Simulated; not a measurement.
**YHg2: densities and their changes**

Space group P6/mmm.

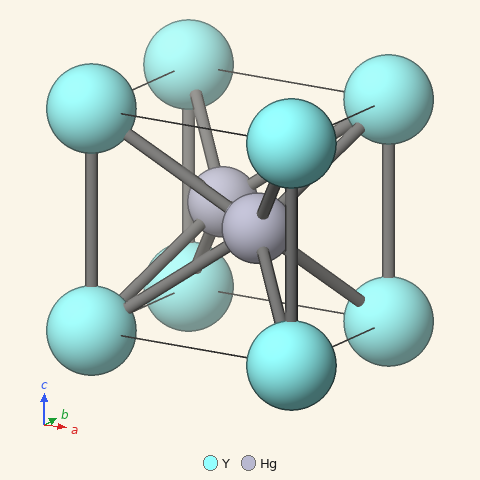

The conventional cell.

The calculation's input:

```
crystal:
  lattice:
    - [4.771, 0.0, 0.0]
    - [-2.3855, 4.1318072015, 0.0]
    - [0.0, 0.0, 3.536]
  atoms:
    - { symbol: "Y", position: [0.0, 0.0, 0.0] }
    - { symbol: Hg, position: [0.3333333333, 0.6666666667, 0.5] }
    - { symbol: Hg, position: [0.6666666667, 0.3333333333, 0.5] }
basis:
  ecutwfc: 420
  fft_grid_basis: typed
kpoints:
  mp_grid: { grid: [9, 9, 10] }
hamiltonian:
  xc: pbesol
  pseudopotentials: { kind: paw }
scf:
  occupations: { method: gaussian, width: 0.05 }
output:
  forces: true
  stress: true
  eigenvalues: true
  bader: true
  write_density: true
  volumetric_format: npy
  elf: true
```

Run with:

```sh
dft run input.yaml --threads 1 --pin off --max-ram 2560MiB --backend cpu --events-out ev --progress --plain --runs-dir out
```

The picture shows the conventional cell (a = 4.77 Å, b = 4.77 Å, c = 3.54 Å, α = 90.00°, β = 90.00°, γ = 120.00°).

Theory: DFT PBEsol, scalar-relativistic, plane waves, PAW.

Core electrons are frozen (PAW), so the maps are meaningful between the atoms, not at the nuclei.

Part 1: Bonding charge

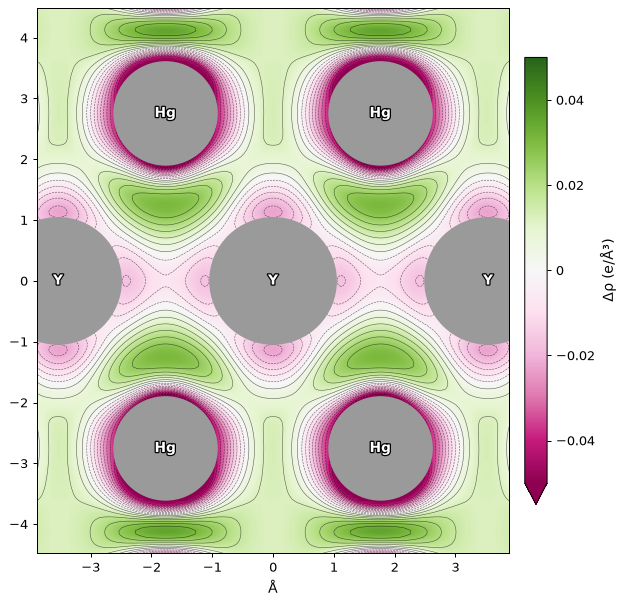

Density of the crystal less the sum of free-atom densities: a map on the (110) plane of the conventional cell, with grey discs over the atomic cores. Cores are masked to 1.0 Å (Y) and 0.9 Å (Hg).

**What does the deformation density say about the bonding?**

Hg–Hg (2.75 Å): Δρ is +0.04 e/Å³ at the midpoint. Hg–Y (3.27 Å): Δρ is +0.016 e/Å³ at the midpoint. Y–Y (3.54 Å): Δρ is −0.008 e/Å³ at the midpoint. Over the whole cell, outside the masked cores, the largest gain, 0.04 e/Å³, lies 1.6 Å from a mercury nucleus, and the largest loss lies at the edge of the masked core of Hg. The rearranged charge, half the integral of |Δρ|, is about 0.22 e an atom.

Part 2: States by energy

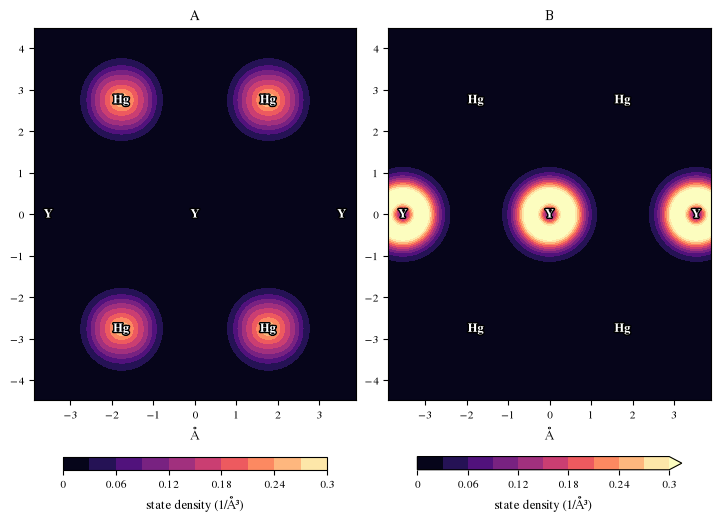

YHg2: densities of the states in two energy windows, on the (110) plane of the conventional cell.

**The windows, about the Fermi level, are −23.41 to −22.98 eV and −9.4 to −6.2 eV. Which panel shows which?**

Panel A: −9.4 to −6.2 eV, the lower third of the occupied valence band, mainly Hg 5d (90 %).
Panel B: −23.41 to −22.98 eV, a separate group of bands (semicore or deep states), mainly Y 4p (over 95 %).
The characters are Löwdin shares on a minimal set of atomic orbitals.

Part 3: Change of volume

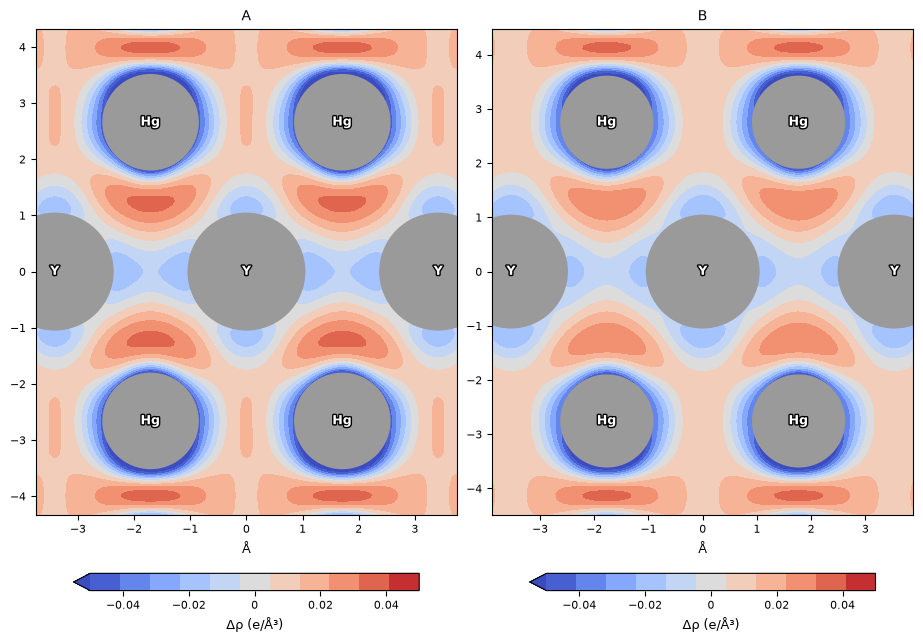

YHg2: deformation density on the (110) plane of the conventional cell at two volumes, with the same fractional coordinates and one colour scale. Grey discs cover the cores. Panel A has 90 % of the volume of panel B.

**How do bonds, bonding charge and pressure respond to this change of volume?**

From B to A, Hg–Hg goes from 2.75 to 2.66 Å, and Δρ at its midpoint stays at +0.04 e/Å³.
- From B to A, Hg–Y goes from 3.27 to 3.16 Å, and Δρ at its midpoint from +0.016 to +0.02 e/Å³.
- The pressure is 0 GPa in B and 12 GPa in A.
- The rearranged charge is 0.22 e an atom in B and 0.22 e in A.

Part 4: Taking out a sublattice

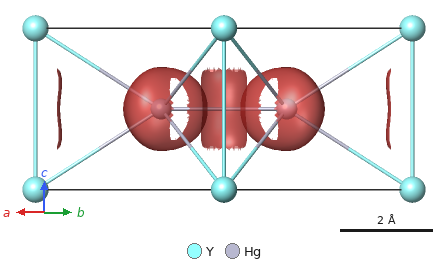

*Density of the crystal less the densities of its Y sublattice and of the rest (Hg), each computed alone with the atoms in place (the rest without spin, the Y sublattice without): red surfaces at −0.03, none at +0.03 e/Å³, in the conventional cell seen along [110] (the regions close to the nuclei are left out). Cores are masked to 1.0 Å (Y) and 0.9 Å (Hg).*

**Which way does charge flow, and where does it go?**

Over the whole cell, outside the masked cores, the largest gain, 0.03 e/Å³, lies 1.5 Å from a mercury nucleus and 1.8 Å from an yttrium one, and the largest loss lies at the edge of the masked core of Y. About 0.6 e is rearranged for each Y atom. By Bader's partition Y carries +1.58 e, so it gives electrons to the rest. Among metals such charges hang on how the charge between the atoms is shared out.

**What is E(crystal) − E(Y sublattice) − E(rest) for each Y atom?**

E(crystal) − E(Y sublattice) − E(rest) is −4.2 eV for each Y atom (negative: bound). The references are the frozen sublattices, not the elements, so this isn't a formation energy. A moment in a sublattice run without spin would make it less negative.

Part 5: Putting it together

The two pressures give a mean stiffness −ΔP/Δln V of about 110 GPa over this range, with the atoms held at their fractional positions.

Time and hardware: 5 timed runs behind this took 8.2 to 31 s of wall time each (median 17 s), on one thread of Arm Neoverse N1. The hosts were shared, and the program was a development build.
